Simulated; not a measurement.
# Lattice vibrations of GaAs along high-symmetry lines

GaAs (space group F4̄3m, No. 216), a = 5.603 Å. Frequencies computed with LDA from force constants that density-functional perturbation theory gave on 4 × 4 × 4 wavevectors (a plane-wave cutoff of 420 eV and 12 × 12 × 12 k-points), at the computed lattice constants. The density of states is smoothed a little.

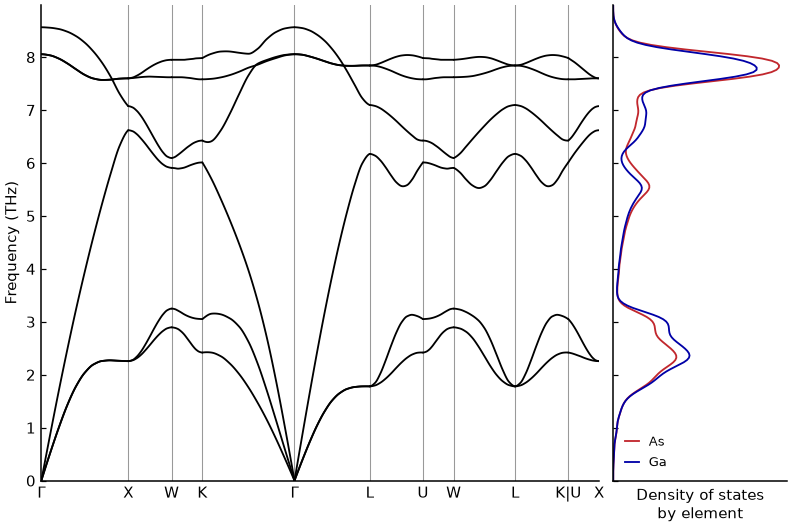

The primitive cell holds two atoms, which makes six branches: three acoustic ones and three optical ones. On the lines shown the spectrum ends at 8.57 THz, at Γ. The density of states peaks near 7.79 THz; half of all modes lie below 6.27 THz. The slopes of the acoustic branches next to Γ give speeds of sound towards X of 2.9 km/s for the two transverse waves and 4.8 km/s for the longitudinal one. Along Γ–X, for example, the two lowest branches coincide: they are the transverse acoustic pair, which reaches 2.26 THz at X. Close to Γ the long-range electric field of the longitudinal optical vibrations matters: towards X the highest mode starts at 8.57 THz, while without that field no zone-centre mode would lie above 8.06 THz.

| point | frequencies (THz) |
| --- | --- |
| Γ | 0.00 (3×), 8.06 (2×), 8.57 |
| X | 2.26 (2×), 6.62, 7.08, 7.60 (2×) |
| W | 2.90, 3.25, 5.91, 6.09, 7.62, 7.95 |
| K | 2.42, 3.05, 6.01, 6.42, 7.58, 7.98 |
| L | 1.78 (2×), 6.17, 7.10, 7.84 (2×) |
| U | 2.42, 3.05, 6.01, 6.42, 7.58, 7.98 |

Measured cost: 14 s on 1 × NVIDIA GB200 with 16 threads of Arm Neoverse V2, shared host (DFPT phonons, LDA, GaAs, 2 atoms, k-mesh 12×12×12, cutoff 420 eV, q-mesh 4×4×4).
